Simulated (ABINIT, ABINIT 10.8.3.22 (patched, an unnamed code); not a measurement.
# NaHO (R3m): bands and cutoff in G0W0 with ABINIT

What does each rung of G0W0 on NaHO (R3m) cost, and what does it buy?

Method: LDA and many-body steps on it, plane waves, in ABINIT 10.8.3.22 (patched build).

### Step 1. The structure

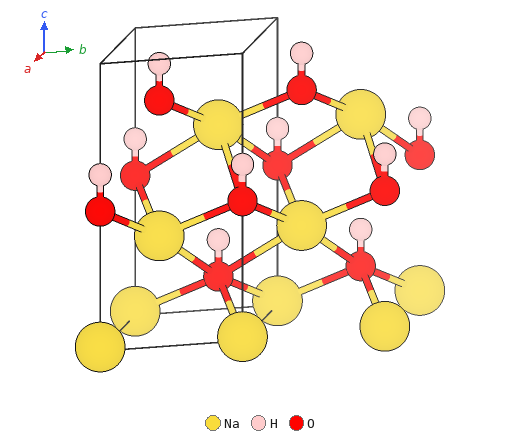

Start, viewed slightly off an axis; sodium yellow, hydrogen pink, oxygen red. 1×2×1 cells are drawn. This picture shows the conventional cell, with its axes. Bonds to atoms that aren't drawn are left out. Some periodic images of atoms are drawn too.

The cell and positions are those that the Materials Project relaxed with its own functionals (PBE, PBE+U or r2SCAN), kept fixed.

### Step 2. Empty states on the mesh, 4×4×4 mesh, 63 bands

This step: ABINIT 10.8.3.22 (patched build); DFT, LDA, plane waves, norm-conserving pseudopotentials.

The sums over transitions need many empty states on a uniform mesh; this step solves for them.

Contents of run.abi:

```
acell 3*1.0 Angstrom
rprim 
  1.905653384186 1.100229494321 2.540512334809
  -1.905653384186 1.100229494321 2.540512334809
  -0.000000000000 -2.200458988704 2.540512334782
ntypat 3
znucl 11 1 8
natom 3
typat 1 2 3
xred 
  0.014030000000 0.014030000000 0.014030000000
  0.613306000000 0.613306000000 0.613306000000
  0.485869000000 0.485869000000 0.485869000000
pp_dirpath "pseudos"
pseudos "Na.upf, H.upf, O.upf"
ecut 38
ngkpt 4 4 4
nshiftk 1
shiftk 0 0 0
kptopt 1
chksymbreak 0
iscf -2
irdden 1
istwfk *1
nband 63
nbdbuf 4
tolwfr 1e-09
nstep 60
prtvol 0
indata_prefix "in"
outdata_prefix "out"
tmpdata_prefix "tmp"
```

Started as:

```bash
abinit run.abi > log
```

Numbers of over 12 decimals in the logs are rounded to 6 here.

Output:

```text
.Version 10.8.3.22 of ABINIT. v10.8.2 released Aug 2026.

 Symmetries : space group R3 m (#160); Bravais hR (rhombohedral)
[... echo of the input left out ...]
== DATASET  1 ==================================================================
-   mpi_nproc: 1, omp_nthreads: -1 (-1 if OMP is not activated)

--- !DatasetInfo
iteration_state: {dtset: 1, }
dimensions: {natom: 3, nkpt: 13, mband: 63, nsppol: 1, nspinor: 1, nspden: 1, mpw: 2428, }
cutoff_energies: {ecut:  38.0, pawecutdg:  -1.0, }
[...]
2.02891    2.06750    2.12065    2.12491    2.12491    2.15888    2.15888    2.17199
   2.17199    2.20666    2.22491    2.28781    2.31586    2.37171    2.37171    2.54843
   2.61626    2.61626    2.67791    2.67791    2.71611    2.71611    2.78936
 prteigrs : prtvol=0 or 1, do not print more k-points.

== END DATASET(S) ==============================================================
================================================================================

 -outvars: echo values of variables after computation  --------
            nband          63
             nkpt          13
          spgroup         160
 [... the other variables as echoed above ...]

 Calculation completed.
```

The job ended after 60 s (1 MPI rank of Arm Neoverse N1, shared host; peak memory 0.09 GiB).

This step gave:

```
gap                                                           : 3.075 eV
k of the valence top                                          : 0, 0, 0
k of the conduction bottom                                    : 0, 0, 0
least direct gap                                              : 3.075 eV
k points computed                                             : 13
lowest point of the top converged band, above the valence top : 72.7023 eV
```

On this mesh the gap is 3.075 eV.

The density comes from a self-consistent run that is not shown.

### Step 3. Screening, 4×4×4 mesh, 16 bands, screening to 62.6 eV

The RPA dielectric matrix is built and inverted for each q.

This step: RPA screening on LDA, plane waves, norm-conserving pseudopotentials.

Changes to run.abi since step 2:

```diff
@@ -21,10 +21,11 @@
 chksymbreak 0
-iscf -2
-irdden 1
 istwfk *1
-nband 63
-nbdbuf 4
-tolwfr 1e-09
-nstep 60
-prtvol 0
+occopt 1
+irdwfk 1
+optdriver 3
+nband 16
+ecuteps 2.3
+inclvkb 2
+awtr 1
+symchi 1
 indata_prefix "in"
```

Started as:

```bash
abinit run.abi > log
```

Output:

```text
.Version 10.8.3.22 of ABINIT. v10.8.2 released Aug 2026.

 Symmetries : space group R3 m (#160); Bravais hR (rhombohedral)
[... echo of the input left out ...]
== DATASET  1 ==================================================================
-   mpi_nproc: 1, omp_nthreads: -1 (-1 if OMP is not activated)

--- !DatasetInfo
iteration_state: {dtset: 1, }
dimensions: {natom: 3, nkpt: 13, mband: 16, nsppol: 1, nspinor: 1, nspden: 1, mpw: 2428, }
cutoff_energies: {ecut:  38.0, pawecutdg:  -1.0, }
electrons: {nelect:   1.60000000E+01, charge:   0.00000000E+00, occopt:   1.00000000E+00, tsmear:   1.00000000E-02, }

 SCREENING: Calculation of the susceptibility and dielectric matrices

 Based on a program developped by R.W. Godby, V. Olevano, G. Onida, and L. Reining.
 Incorporated in ABINIT by V. Olevano, G.-M. Rignanese, and M. Torrent.
.Using double precision arithmetic ; gwpc =  8

[... cell and pseudopotentials left out ...]
--------------------------------------------------------------------------------

 ==== K-mesh for the wavefunctions ====
 Number of points in the irreducible wedge :    13
[... list of points left out ...]
 Together with  6 symmetry operations and time-reversal symmetry
 yields    64 points in the full Brillouin Zone.

 ==== Q-mesh for the screening function ====
 Number of points in the irreducible wedge :    13
[... list of points left out ...]
 Together with  6 symmetry operations and time-reversal symmetry
 yields    64 points in the full Brillouin Zone.

 setmesh: FFT mesh size selected  =    24x   24x   24
          total number of points  =        13824

 vcoul_init : cutoff-mode = AUXILIARY_FUNCTION
 q-points for optical limit:   1
     1)      0.000010    0.000020    0.000030

- screening: taking advantage of time-reversal symmetry
- Maximum band index for partially occupied states nbvw = 8
- Remaining bands to be divided among processors   nbcw = 8
- Number of bands treated by each node ~8

 Number of electrons calculated from density =   16.0000; Expected =   16.0000
 average of density, n =  0.074186
 r_s =    1.4764
 omega_plasma =   26.2735 [eV]

 calculating chi0 at frequencies [eV] :
  1    0.000000E+00    0.000000E+00
  2    0.000000E+00    2.627347E+01

--------------------------------------------------------------------------------
  q-point number  1        q = ( 0.000000, 0.000000, 0.000000) [r.l.u.]
--------------------------------------------------------------------------------
[... chi0 elements left out ...]
 For q-point:  0.000010 0.000020 0.000030
  dielectric constant =   2.3359
  dielectric constant without local fields =   2.4948

  Average fulfillment of the sum rule on Im[epsilon] for q-point    1 :     11.03  [%]
[... wings left out ...]
  q-point number  2        q = ( 0.250000, 0.000000, 0.000000) [r.l.u.]
--------------------------------------------------------------------------------
[... chi0 elements left out ...]
  Average fulfillment of the sum rule on Im[epsilon] for q-point    2 :     25.64  [%]

 [... 11 further q-points ...]
```

It took 14 s on 1 MPI rank; peak memory 0.14 GiB.

This step gave:

```yaml
eps_infinity_with_local_fields_on_this_mesh_along_the_program_s_q_direction: 2.336
the_same_without_local_fields: 2.495
plasma_frequency: 26.27 eV
plane_waves_in_the_screening_matrix: 33
```

Local fields lower ε∞ by 6 %. On a Γ-centred mesh this coarse the value itself is usually too large, while a short band sum pulls it down.

### Step 4. 16 bands, 62.6 eV

The self-energy is evaluated for the states that the input lists, and the levels follow from it, in one-shot runs by the linearised quasiparticle equation.

This step: G0W0 on LDA, plane waves, norm-conserving pseudopotentials.

Changes to run.abi since step 3:

```diff
@@ -24,8 +24,15 @@
 irdwfk 1
-optdriver 3
+optdriver 4
 nband 16
+gwcalctyp 0
+ecutsigx 38
+symsigma 1
+nkptgw 1
+kptgw 
+  0.0000000000 0.0000000000 0.0000000000
+bdgw 
+  7 11
 ecuteps 2.3
-inclvkb 2
-awtr 1
-symchi 1
+irdscr 1
+ppmodel 1
 indata_prefix "in"
```

Started as:

```bash
abinit run.abi > log
```

Output:

```text
.Version 10.8.3.22 of ABINIT. v10.8.2 released Aug 2026.

 Symmetries : space group R3 m (#160); Bravais hR (rhombohedral)
[... echo of the input left out ...]
== DATASET  1 ==================================================================
-   mpi_nproc: 1, omp_nthreads: -1 (-1 if OMP is not activated)

--- !DatasetInfo
iteration_state: {dtset: 1, }
dimensions: {natom: 3, nkpt: 13, mband: 16, nsppol: 1, nspinor: 1, nspden: 1, mpw: 2428, }
cutoff_energies: {ecut:  38.0, pawecutdg:  -1.0, }
electrons: {nelect:   1.60000000E+01, charge:   0.00000000E+00, occopt:   1.00000000E+00, tsmear:   1.00000000E-02, }

 SIGMA: Calculation of the GW corrections

 Based on a program developped by R.W. Godby, V. Olevano, G. Onida, and L. Reining.
 Incorporated in ABINIT by V. Olevano, G.-M. Rignanese, and M. Torrent.
.Using double precision arithmetic ; gwpc =  8

[... cell and pseudopotentials left out ...]
--------------------------------------------------------------------------------

 ==== K-mesh for the wavefunctions ====
 Number of points in the irreducible wedge :    13
[... list of points left out ...]
 Together with  6 symmetry operations and time-reversal symmetry
 yields    64 points in the full Brillouin Zone.

 ==== Q-mesh for screening function ====
 Number of points in the irreducible wedge :    13
[... list of points left out ...]
 Together with  6 symmetry operations and time-reversal symmetry
 yields    64 points in the full Brillouin Zone.

 vcoul_init : cutoff-mode = AUXILIARY_FUNCTION
 q-points for optical limit:   1
     1)      0.000010    0.000020    0.000030
 setmesh: FFT mesh size selected  =    36x   36x   36
          total number of points  =        46656

 Number of electrons calculated from density =   16.0000; Expected =   16.0000
 average of density, n =  0.074186
 r_s =    1.4764
 omega_plasma =   26.2735 [eV]

 === KS Band Gaps ===
  >>>> For spin  1
   Minimum direct gap =   3.0749 [eV], located at k-point      :   0.0000  0.0000  0.0000
   Fundamental gap    =   3.0749 [eV], Top of valence bands at :   0.0000  0.0000  0.0000
                                       Bottom of conduction at :   0.0000  0.0000  0.0000
 SIGMA fundamental parameters:
 PLASMON POLE MODEL  1
 number of plane-waves for SigmaX                 2413
 number of plane-waves for SigmaC and W             33
 number of plane-waves for wavefunctions          2413
 number of bands                                    16
 number of independent spin polarizations            1
 number of spinorial components                      1
 number of k-points in IBZ                          13
 number of q-points in IBZ                          13
 number of symmetry operations                       6
 number of k-points in BZ                           64
 number of q-points in BZ                           64
 number of frequencies for dSigma/dE                 9
 frequency step for dSigma/dE [eV]                0.25
 number of omega for Sigma on real axis              0
 max omega for Sigma on real axis  [eV]           0.00
 zcut for avoiding poles [eV]                     0.10

 EPSILON^-1 parameters (SCR file):
 dimension of the eps^-1 matrix on file             33
 dimension of the eps^-1 matrix used                33
 number of plane-waves for wavefunctions          2413
 number of bands                                    16
 number of q-points in IBZ                          13
 number of frequencies                               2
 number of real frequencies                          1
 number of imag frequencies                          1

 matrix elements of self-energy operator (all in [eV])

 Perturbative Calculation

--- !SelfEnergy_ee
iteration_state: {dtset: 1, }
kpoint     : [   0.000,    0.000,    0.000, ]
spin       : 1
KS_gap     :    3.075
QP_gap     :    6.246
Delta_QP_KS:    3.171
data: !SigmaeeData |
     Band     E0 <VxcDFT>   SigX SigC(E0)      Z dSigC/dE  Sig(E)    E-E0       E
        7  -0.702 -18.927 -24.865   4.362   0.787  -0.270 -20.168  -1.241  -1.943
        8  -0.702 -18.927 -24.865   4.362   0.787  -0.270 -20.168  -1.241  -1.943
        9   2.373 -10.279  -5.721  -2.329   0.866  -0.155  -8.349   1.931   4.303
       10  12.151  -7.750  -2.331  -2.465   0.869  -0.150  -5.182   2.569  14.720
       11  12.151  -7.750  -2.331  -2.465   0.869  -0.150  -5.182   2.569  14.720

== END DATASET(S) ==============================================================
================================================================================

 -outvars: echo values of variables after computation  --------
           etotal      0.0000000000E+00
            nband          16
             nkpt          13
          spgroup         160
 [... the other variables as echoed above ...]

 Calculation completed.
```

Wall time 4 s (1 MPI rank); peak memory 0.15 GiB.

Numbers from this step:

- G0W0 gap on the points computed: 6.246 eV
- starting gap on the mesh: 3.075 eV
- k of the valence top: 0, 0, 0
- k of the conduction bottom: 0, 0, 0
- Z at the valence top: 0.787
- Z at the conduction bottom: 0.866
- least direct G0W0 gap on the computed points: 6.246 eV

The gap on the mesh goes from 3.07 eV to 6.25 eV, a correction of +3.17 eV.

### Step 5. Screening, 4×4×4 mesh, 29 bands, screening to 114.3 eV

This step: RPA screening on LDA, plane waves, norm-conserving pseudopotentials.

Changes to run.abi since step 4:

```diff
@@ -24,15 +24,8 @@
 irdwfk 1
-optdriver 4
-nband 16
-gwcalctyp 0
-ecutsigx 38
-symsigma 1
-nkptgw 1
-kptgw 
-  0.0000000000 0.0000000000 0.0000000000
-bdgw 
-  7 11
-ecuteps 2.3
-irdscr 1
-ppmodel 1
+optdriver 3
+nband 29
+ecuteps 4.2
+inclvkb 2
+awtr 1
+symchi 1
 indata_prefix "in"
```

Started as:

```bash
abinit run.abi > log
```

Output:

```text
.Version 10.8.3.22 of ABINIT. v10.8.2 released Aug 2026.

 Symmetries : space group R3 m (#160); Bravais hR (rhombohedral)
[... echo of the input left out ...]
== DATASET  1 ==================================================================
-   mpi_nproc: 1, omp_nthreads: -1 (-1 if OMP is not activated)

--- !DatasetInfo
iteration_state: {dtset: 1, }
dimensions: {natom: 3, nkpt: 13, mband: 29, nsppol: 1, nspinor: 1, nspden: 1, mpw: 2428, }
cutoff_energies: {ecut:  38.0, pawecutdg:  -1.0, }
electrons: {nelect:   1.60000000E+01, charge:   0.00000000E+00, occopt:   1.00000000E+00, tsmear:   1.00000000E-02, }

 SCREENING: Calculation of the susceptibility and dielectric matrices

 Based on a program developped by R.W. Godby, V. Olevano, G. Onida, and L. Reining.
 Incorporated in ABINIT by V. Olevano, G.-M. Rignanese, and M. Torrent.
.Using double precision arithmetic ; gwpc =  8

[... cell and pseudopotentials left out ...]
--------------------------------------------------------------------------------

 ==== K-mesh for the wavefunctions ====
 Number of points in the irreducible wedge :    13
[... list of points left out ...]
 Together with  6 symmetry operations and time-reversal symmetry
 yields    64 points in the full Brillouin Zone.

 ==== Q-mesh for the screening function ====
 Number of points in the irreducible wedge :    13
[... list of points left out ...]
 Together with  6 symmetry operations and time-reversal symmetry
 yields    64 points in the full Brillouin Zone.

 setmesh: FFT mesh size selected  =    24x   24x   24
          total number of points  =        13824

 vcoul_init : cutoff-mode = AUXILIARY_FUNCTION
 q-points for optical limit:   1
     1)      0.000010    0.000020    0.000030

- screening: taking advantage of time-reversal symmetry
- Maximum band index for partially occupied states nbvw = 8
- Remaining bands to be divided among processors   nbcw = 21
- Number of bands treated by each node ~21

 Number of electrons calculated from density =   16.0000; Expected =   16.0000
 average of density, n =  0.074186
 r_s =    1.4764
 omega_plasma =   26.2735 [eV]

 calculating chi0 at frequencies [eV] :
  1    0.000000E+00    0.000000E+00
  2    0.000000E+00    2.627347E+01

--------------------------------------------------------------------------------
  q-point number  1        q = ( 0.000000, 0.000000, 0.000000) [r.l.u.]
--------------------------------------------------------------------------------
[... chi0 elements left out ...]
 For q-point:  0.000010 0.000020 0.000030
  dielectric constant =   2.3647
  dielectric constant without local fields =   2.5774

  Average fulfillment of the sum rule on Im[epsilon] for q-point    1 :     26.22  [%]
[... wings left out ...]
  q-point number  2        q = ( 0.250000, 0.000000, 0.000000) [r.l.u.]
--------------------------------------------------------------------------------
[... chi0 elements left out ...]
  Average fulfillment of the sum rule on Im[epsilon] for q-point    2 :     42.87  [%]

 [... 11 further q-points ...]
```

Elapsed: 32 s, on 1 MPI rank; peak memory 0.16 GiB.

This step gave:

* ε∞ with local fields, on this mesh, along the program's q direction: 2.365
* the same without local fields: 2.577
* plasma frequency: 26.27 eV
* plane waves in the screening matrix: 89

[end of part 1 of 2]

[Paths, hosts, dates, memory and timing lines, banners, echoed tables and standing remarks are left out of the program output.]

[Logs are printed without paths, hosts, clocks, repeated set-up lines and the standing remarks that a program may print on its own settings, such as how far it seeks lower states.]

[Runs of the session that timed out or met a known fault of the program may be left out.]

[Hosts, paths, dates, database ids (printed as entryN), source tags and the programs' standing remarks are cut or masked in the printed files.]

[G0W0 gaps are taken among the corrected bands and points alone; a level outside them can change the order at an edge.]

[Where the unnamed code stands beside ABINIT at settings called matched, ABINIT's density can come from a denser mesh and the files from another edition; pairs whose starting gaps differed by over 0.03 eV were left out, so agreement reads better than it is.]
